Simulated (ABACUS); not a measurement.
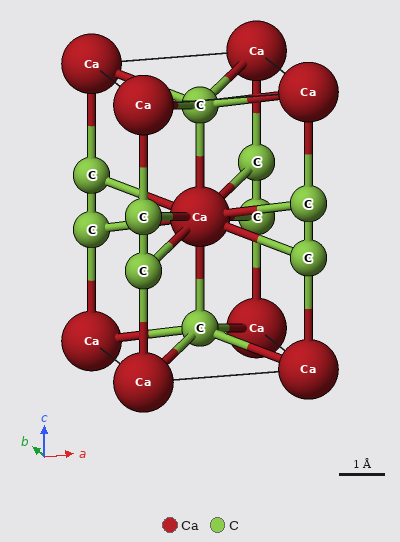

Figure 1. The structure as given in the input (ball-and-stick view of the cell 2 times as large as that of the calculation, set on its symmetry axes, seen slightly off an axis). An atom can appear more than once, as a periodic image.

**CaC₂: band-structure run**

The run: band-structure run of CaC₂ (I4/mmm, 3 atoms in the cell). Method and program: Kohn-Sham DFT of a periodic cell, r2SCAN, SG15 ONCV 1.2 PBE, no spin polarisation (ABACUS 3.10.1).

The structure derives from a Materials Project entry. It belongs to a series of runs on one base structure; here: bands on the converged density.

### Input file
```
INPUT_PARAMETERS
suffix              CaC2
calculation         nscf
basis_type          pw
pseudo_dir          ./
symmetry            -1
dft_functional      MGGA_X_R2SCAN+MGGA_C_R2SCAN
ecutwfc             95.0
pseudo_rcut         7
nspin               1
nbands              19
ks_solver           dav
smearing_method     fd
smearing_sigma      0.00367493
scf_thr             1e-08
scf_nmax            100
mixing_type         broyden
mixing_beta         0.7
mixing_tau          1
init_chg            file
pw_diag_thr         1e-07
out_band            1
kpar                4
```

### File STRU
```
ATOMIC_SPECIES
Ca 40.0780 Ca_ONCV_PBE-1.2.upf
C 12.0110 C_ONCV_PBE-1.2.upf

LATTICE_CONSTANT
7.9585381171

LATTICE_VECTORS
-0.4592922145 0.4592922145 0.7603297465
0.4592922145 -0.4592922145 0.7603297465
0.4592922145 0.4592922145 -0.7603297465

ATOMIC_POSITIONS
Cartesian

Ca
0.0
1
0.0000000000 0.0000000000 0.0000000000 1 1 1

C
0.0
2
0.0000000000 0.0000000000 0.6114682525 1 1 1
0.0000000000 0.0000000000 0.9091912404 1 1 1
```

### File KPT
```
K_POINTS
13
Line
0.00000000 0.00000000 0.00000000 10 // G
0.50000000 -0.50000000 0.00000000 10 // X
0.50000000 -0.50000000 0.18245014 10 // Y
0.34122507 -0.34122507 0.34122507 10 // S
0.00000000 0.00000000 0.00000000 10 // G
0.50000000 0.50000000 -0.50000000 10 // Z
0.65877493 0.34122507 -0.34122507 10 // S1
0.50000000 0.00000000 0.00000000 10 // N
0.75000000 -0.25000000 -0.25000000 10 // P
0.81754986 0.18245014 -0.50000000 10 // Y1
0.50000000 0.50000000 -0.50000000 1 // Z
0.50000000 -0.50000000 0.00000000 10 // X
0.75000000 -0.25000000 -0.25000000 1 // P
```

Machine: 4 threads of AMD EPYC (Zen 3), 32 GiB of memory available, shared host.

Run as:
```bash
OMP_NUM_THREADS=1 mpirun -np 4 abacus > log
```

### What the program printed
```
ABACUS v3.10.1

               Atomic-orbital Based Ab-initio Computation at UStc

 ------------------------------------------------------------------------------------

 READING GENERAL INFORMATION
                           global_out_dir = OUT.CaC2/
                           global_in_card = INPUT
                               pseudo_dir = ./
                              orbital_dir =
                                    DSIZE = 4
                                    GSIZE = 1

 READING UNITCELL INFORMATION
                                    ntype = 2
                  lattice constant (Bohr) = 7.95854
              lattice constant (Angstrom) = 4.21148

 READING ATOM TYPE 1
                               atom label = Ca
                      L=0, number of zeta = 1
                      L=1, number of zeta = 1
                      L=2, number of zeta = 1
             number of atom for this type = 1

 READING ATOM TYPE 2
                               atom label = C
                      L=0, number of zeta = 1
                      L=1, number of zeta = 1
                      L=2, number of zeta = 1
             number of atom for this type = 2

                        TOTAL ATOM NUMBER = 3
CARTESIAN COORDINATES ( UNIT =       7.958538117100 Bohr ).
    atom                   x                   y                   z     mag                  vx                  vy                  vz
tauc_Ca1            0.0000000000        0.0000000000        0.0000000000  0.0000        0.0000000000        0.0000000000        0.0000000000
tauc_C1            0.0000000000        0.0000000000        0.6114682525  0.0000        0.0000000000        0.0000000000        0.0000000000
tauc_C2            0.0000000000        0.0000000000        0.9091912404  0.0000        0.0000000000        0.0000000000        0.0000000000

                          Volume (Bohr^3) = 323.4
                             Volume (A^3) = 47.9229

 Lattice vectors: (Cartesian coordinate: in unit of a_0)
            -0.459292           +0.459292            +0.76033
            +0.459292           -0.459292            +0.76033
            +0.459292           +0.459292            -0.76033
 Reciprocal vectors: (Cartesian coordinate: in unit of 2 pi/a_0)
                   +0            +1.08863           +0.657609
             +1.08863                  +0           +0.657609
             +1.08863            +1.08863                  +0
 The esolver type has been set to : ksdft_pw

                PAO radial cut off (Bohr) = 7

 Read in pseudopotential file is Ca_ONCV_PBE-1.2.upf
                     pseudopotential type = NC
          exchange-correlation functional = PBE
                 nonlocal core correction = 0
                        valence electrons = 10
                                     lmax = 2
                           number of zeta = 0
                     number of projectors = 6
                           L of projector = 0
                           L of projector = 0
                           L of projector = 1
                           L of projector = 1
                           L of projector = 2
                           L of projector = 2
 XC functional updated to : MGGA_X_R2SCAN+MGGA_C_R2SCAN
          exchange-correlation functional = MGGA_X_R2SCAN+MGGA_C_R2SCAN
                PAO radial cut off (Bohr) = 7

 Read in pseudopotential file is C_ONCV_PBE-1.2.upf
                     pseudopotential type = NC
          exchange-correlation functional = PBE
                 nonlocal core correction = 0
                        valence electrons = 4
                                     lmax = 1
                           number of zeta = 0
                     number of projectors = 4
                           L of projector = 0
                           L of projector = 0
                           L of projector = 1
                           L of projector = 1
 XC functional updated to : MGGA_X_R2SCAN+MGGA_C_R2SCAN
          exchange-correlation functional = MGGA_X_R2SCAN+MGGA_C_R2SCAN
     initial pseudo atomic orbital number = 0

 SETUP THE ELECTRONS NUMBER
            electron number of element Ca = 10
      total electron number of element Ca = 10
             electron number of element C = 4
       total electron number of element C = 8
            AUTOSET number of electrons:  = 18
                           occupied bands = 9
                                   NBANDS = 19
                                   NLOCAL = 27

%%%%%%%%%%%%%%%%%%%%%%%%%%%%%%%%%%%%%%%%%%%%%%%%%%%%%%%%%%%%%%%%%%%%%%%%%%%%%%%%%%%%%%%%%%%%%%%%%%%%%%%%%%
 Warning: the number of valence electrons in pseudopotential > 2 for Ca: [Ar] 4s2
 Pseudopotentials with additional electrons can yield (more) accurate outcomes, but may be less efficient.
 If you're confident that your chosen pseudopotential is appropriate, you can safely ignore this warning.
%%%%%%%%%%%%%%%%%%%%%%%%%%%%%%%%%%%%%%%%%%%%%%%%%%%%%%%%%%%%%%%%%%%%%%%%%%%%%%%%%%%%%%%%%%%%%%%%%%%%%%%%%%

 SETUP THE PLANE WAVE BASIS
 energy cutoff for charge/potential (unit:Ry) = 380
            fft grid for charge/potential = [ 50, 50, 50 ]
                        fft grid division = [ 1, 1, 1 ]
        big fft grid for charge/potential = [ 50, 50, 50 ]
                                     nbxx = 125000
                                     nrxx = 125000

 SETUP PLANE WAVES FOR CHARGE/POTENTIAL
                    number of plane waves = 40513
                         number of sticks = 1893

 PARALLEL PW FOR CHARGE/POTENTIAL
     PROC   COLUMNS(POT)             PW
        1           1893          40513
 --------------- sum -------------------
        1           1893          40513
                            number of |g| = 2411
                                  max |g| = 609.597
                                  min |g| = 0

----------- Double Check Mixing Parameters Begin ------------
mixing_type: broyden
mixing_beta: 0.7
mixing_gg0: 1
mixing_gg0_min: 0.1
mixing_ndim: 8
----------- Double Check Mixing Parameters End ------------

 SETUP K-POINTS
                                    nspin = 1
                                   nkstot = 112
K-POINTS DIRECT COORDINATES
 KPOINTS    DIRECT_X    DIRECT_Y    DIRECT_Z  WEIGHT
       1  0.00000000  0.00000000  0.00000000  1.0000
       2  0.05000000 -0.05000000  0.00000000  1.0000
       3  0.10000000 -0.10000000  0.00000000  1.0000
       4  0.15000000 -0.15000000  0.00000000  1.0000
       5  0.20000000 -0.20000000  0.00000000  1.0000
       6  0.25000000 -0.25000000  0.00000000  1.0000
       7  0.30000000 -0.30000000  0.00000000  1.0000
       8  0.35000000 -0.35000000  0.00000000  1.0000
       9  0.40000000 -0.40000000  0.00000000  1.0000
      10  0.45000000 -0.45000000  0.00000000  1.0000
      11  0.50000000 -0.50000000  0.00000000  1.0000
      12  0.50000000 -0.50000000  0.01824501  1.0000
      13  0.50000000 -0.50000000  0.03649003  1.0000
      14  0.50000000 -0.50000000  0.05473504  1.0000
      15  0.50000000 -0.50000000  0.07298006  1.0000
      16  0.50000000 -0.50000000  0.09122507  1.0000
      17  0.50000000 -0.50000000  0.10947008  1.0000
      18  0.50000000 -0.50000000  0.12771510  1.0000
      19  0.50000000 -0.50000000  0.14596011  1.0000
      20  0.50000000 -0.50000000  0.16420513  1.0000
      21  0.50000000 -0.50000000  0.18245014  1.0000
      22  0.48412251 -0.48412251  0.19832763  1.0000
      23  0.46824501 -0.46824501  0.21420513  1.0000
      24  0.45236752 -0.45236752  0.23008262  1.0000
      25  0.43649003 -0.43649003  0.24596011  1.0000
      26  0.42061254 -0.42061254  0.26183760  1.0000
      27  0.40473504 -0.40473504  0.27771510  1.0000
      28  0.38885755 -0.38885755  0.29359259  1.0000
      29  0.37298006 -0.37298006  0.30947008  1.0000
      30  0.35710256 -0.35710256  0.32534758  1.0000
[... 82 further k points ...]

           k-point number in this process = 28
       minimum distributed K point number = 28

[... K-POINTS CARTESIAN COORDINATES: 28 rows ...]

[... K-POINTS DIRECT COORDINATES: 28 rows ...]

 SETUP PLANE WAVES FOR WAVE FUNCTIONS
     energy cutoff for wavefunc (unit:Ry) = 95
              fft grid for wave functions = [ 50, 50, 50 ]
                    number of plane waves = 6133
                         number of sticks = 537

 PARALLEL PW FOR WAVE FUNCTIONS
     PROC   COLUMNS(POT)             PW
        1            537           6133
 --------------- sum -------------------
        1            537           6133

 SETUP NONLOCAL PSEUDOPOTENTIALS IN PLANE WAVE BASIS
 Ca non-local projectors:
 projector 1 L=0
 projector 2 L=0
 projector 3 L=1
 projector 4 L=1
 projector 5 L=2
 projector 6 L=2
 C non-local projectors:
 projector 1 L=0
 projector 2 L=0
 projector 3 L=1
 projector 4 L=1
      TOTAL NUMBER OF NONLOCAL PROJECTORS = 34

 Init Non-Local PseudoPotential table :
 Init Non-Local-Pseudopotential done.

                                     npwx = 5084

 -------------------------------------------
 NONSELF-CONSISTENT
 -------------------------------------------
                                 init_chg = file
 try to read charge from file
 Read in the charge density: OUT.CaC2//CaC2-CHARGE-DENSITY.restart
 try to read kinetic energy density from file
 Read in the kinetic energy density: OUT.CaC2//CaC2-TAU-DENSITY.restart

 PW ALGORITHM --------------- ION=   1  ELEC=   1--------------------------------

 k(1/112) Iter steps (avg)=15 threshold=1e-07

 k(2/112) Iter steps (avg)=16 threshold=1e-07
 k(3/112) Iter steps (avg)=18 threshold=1e-07
 k(4/112) Iter steps (avg)=20 threshold=1e-07
 k(5/112) Iter steps (avg)=17 threshold=1e-07
 k(6/112) Iter steps (avg)=17 threshold=1e-07
 k(7/112) Iter steps (avg)=15 threshold=1e-07
 k(8/112) Iter steps (avg)=15 threshold=1e-07
 k(9/112) Iter steps (avg)=15 threshold=1e-07
 k(10/112) Iter steps (avg)=15 threshold=1e-07
 k(11/112) Iter steps (avg)=15 threshold=1e-07
 k(12/112) Iter steps (avg)=15 threshold=1e-07
 k(13/112) Iter steps (avg)=17 threshold=1e-07
 k(14/112) Iter steps (avg)=15 threshold=1e-07
 k(15/112) Iter steps (avg)=15 threshold=1e-07
 k(16/112) Iter steps (avg)=15 threshold=1e-07
 k(17/112) Iter steps (avg)=14 threshold=1e-07
 k(18/112) Iter steps (avg)=15 threshold=1e-07
 k(19/112) Iter steps (avg)=15 threshold=1e-07
 k(20/112) Iter steps (avg)=15 threshold=1e-07
 k(21/112) Iter steps (avg)=15 threshold=1e-07
 k(22/112) Iter steps (avg)=16 threshold=1e-07
 k(23/112) Iter steps (avg)=16 threshold=1e-07
 k(24/112) Iter steps (avg)=16 threshold=1e-07
 k(25/112) Iter steps (avg)=16 threshold=1e-07
 k(26/112) Iter steps (avg)=17 threshold=1e-07
 k(27/112) Iter steps (avg)=17 threshold=1e-07
 k(28/112) Iter steps (avg)=17 threshold=1e-07
[... levels at 28 k points of this process ...]

 Density error is 0.00000000000
                          Error Threshold = 1.00000000000e-07
----------------------------------------------------------
     Energy           Rydberg                 eV
----------------------------------------------------------
 E_KohnSham     -96.5913742096       -1314.1930669014
 E_KS(sigma->0) -96.5913742094       -1314.1930668976
 E_Harris       -96.5913742096       -1314.1930669014
 E_band         -12.1020762604       -164.6571947716
 E_one_elec     -31.3598098189       -426.6721017337
 E_Hartree      21.2490277790        289.1078547543
 E_xc           -17.1594731252       -233.4666091810
 E_Ewald        -69.3211190439       -943.1622107334
 E_entropy(-TS) -0.0000000006        -0.0000000076
 E_descf        0.0000000000         0.0000000000
 E_exx          0.0000000000         0.0000000000
 E_Fermi        0.4109890610         5.5917930453
----------------------------------------------------------

 charge density convergence is achieved
 final etot is -1314.1930669 eV
 EFERMI = 5.5917930453 eV

 STATE ENERGY(eV) AND OCCUPATIONS    NSPIN == 1
 1/28 kpoint (Cartesian) = 0.0000 0.0000 0.0000 (5079 pws)
       1       -35.9820      0.0178571
       2       -15.9673      0.0178571
       3       -15.9673      0.0178571
       4       -15.8398      0.0178571
       5       -9.00056      0.0178571
       6        2.04393      0.0178571
       7        2.10592      0.0178571
       8        3.88734      0.0178571
       9        3.88734      0.0178571
      10        8.45022    2.65333e-27
      11        8.45022    2.65333e-27
      12        9.78185    7.20189e-39
      13        10.6605    1.68240e-46
      14        11.4774    1.34819e-53
      15        14.8978    2.63559e-83
      16        14.8978    2.63559e-83
      17        15.5004    1.53760e-88
      18        16.4847        0.00000
      19        18.4929        0.00000

 2/28 kpoint (Cartesian) = -0.054432 0.054432 0.0000 (5084 pws)
       1       -35.9816      0.0178571
       2       -15.9720      0.0178571
       3       -15.9691      0.0178571
       4       -15.8406      0.0178571
       5       -8.98364      0.0178571
       6        2.03467      0.0178571
       7        2.07460      0.0178571
       8        3.82870      0.0178571
       9        3.86145      0.0178571
      10        8.37768    1.13220e-26
      11        8.55599    3.19988e-28
      12        9.86981    1.24003e-39
      13        10.7578    2.40282e-47
      14        11.5738    1.96181e-54
      15        14.7363    6.66804e-82
      16        14.9031    2.36822e-83
      17        15.4914    1.84156e-88
      18        16.6391        0.00000
      19        18.6372        0.00000

 3/28 kpoint (Cartesian) = -0.10886 0.10886 0.0000 (5066 pws)
       1       -35.9805      0.0178571
       2       -15.9851      0.0178571
       3       -15.9744      0.0178571
       4       -15.8429      0.0178571
       5       -8.93684      0.0178571
       6        1.98880      0.0178571
       7        2.00208      0.0178571
       8        3.69322      0.0178571
       9        3.79073      0.0178571
      10        8.17860    6.06800e-25
      11        8.86261    6.94795e-31
      12        10.1218    8.03065e-42
      13        10.9640    3.88646e-49
      14        11.9010    2.82305e-57
      15        14.3267    2.40760e-78
      16        14.9211    1.65484e-83
      17        15.4654    3.09261e-88
      18        17.0779        0.00000
      19        18.9913        0.00000

 4/28 kpoint (Cartesian) = -0.16329 0.16329 0.0000 (5062 pws)
       1       -35.9788      0.0178571
       2       -16.0037      0.0178571
       3       -15.9827      0.0178571
       4       -15.8464      0.0178571
       5       -8.87101      0.0178571
       6        1.86825      0.0178571
       7        1.93981      0.0178571
       8        3.56410      0.0178571
       9        3.69218      0.0178571
      10        7.89674    1.70339e-22
      11        9.34239    4.72628e-35
      12        10.5056    3.72581e-45
      13        11.1649    6.99104e-51
      14        12.4567    4.20549e-62
      15        13.7980    9.40924e-74
      16        14.9529    8.74887e-84
      17        15.4264    6.74933e-88
      18        17.7446        0.00000
      19        19.4147        0.00000

 5/28 kpoint (Cartesian) = -0.21773 0.21773 0.0000 (5060 pws)
       1       -35.9766      0.0178571
       2       -16.0244      0.0178571
       3       -15.9931      0.0178571
       4       -15.8509      0.0178571
       5       -8.80081      0.0178571
       6        1.73513      0.0178571
       7        1.85999      0.0178571
       8        3.49945      0.0178571
       9        3.58474      0.0178571
      10        7.57944    9.71307e-20
      11        9.95849    2.10472e-40
      12        10.9753    3.09976e-49
      13        11.3518    1.66452e-52
      14        13.1014    1.05725e-67
      15        13.2424    6.30235e-69
      16        14.9965    3.66403e-84
      17        15.3832    1.60234e-87
      18        18.5724        0.00000
      19        18.5831        0.00000

 6/28 kpoint (Cartesian) = -0.27216 0.27216 0.0000 (5056 pws)
       1       -35.9743      0.0178571
       2       -16.0437      0.0178571
       3       -16.0046      0.0178571
       4       -15.8559      0.0178571
       5       -8.74040      0.0178571
       6        1.60738      0.0178571
       7        1.79850      0.0178571
       8        3.48355      0.0178571
       9        3.50361      0.0178571
      10        7.26516    5.21334e-17
      11        10.6672    1.47037e-46
      12        11.4760    1.38703e-53
      13        11.5370    4.09775e-54
      14        12.7189    2.21903e-64
      15        13.6463    1.95504e-72
      16        15.0470    1.33298e-84
      17        15.3584    2.62927e-87
      18        17.4966        0.00000
      19        18.6508        0.00000

[... levels at 22 further k points ...]

 --------------------------------------------
 !FINAL_ETOT_IS -1314.193066901374 eV
 --------------------------------------------

 Output bands in file: OUT.CaC2/BANDS_1.dat
```

### Summary

- outcome: converged
- space group (tolerance 0.01 Å): I4/mmm (139)
- electrons treated: 18
- gap on the band path: 1.71 eV
- wall time: 63 s (CPU time 4.1 min)
- peak memory: 0.56 GiB
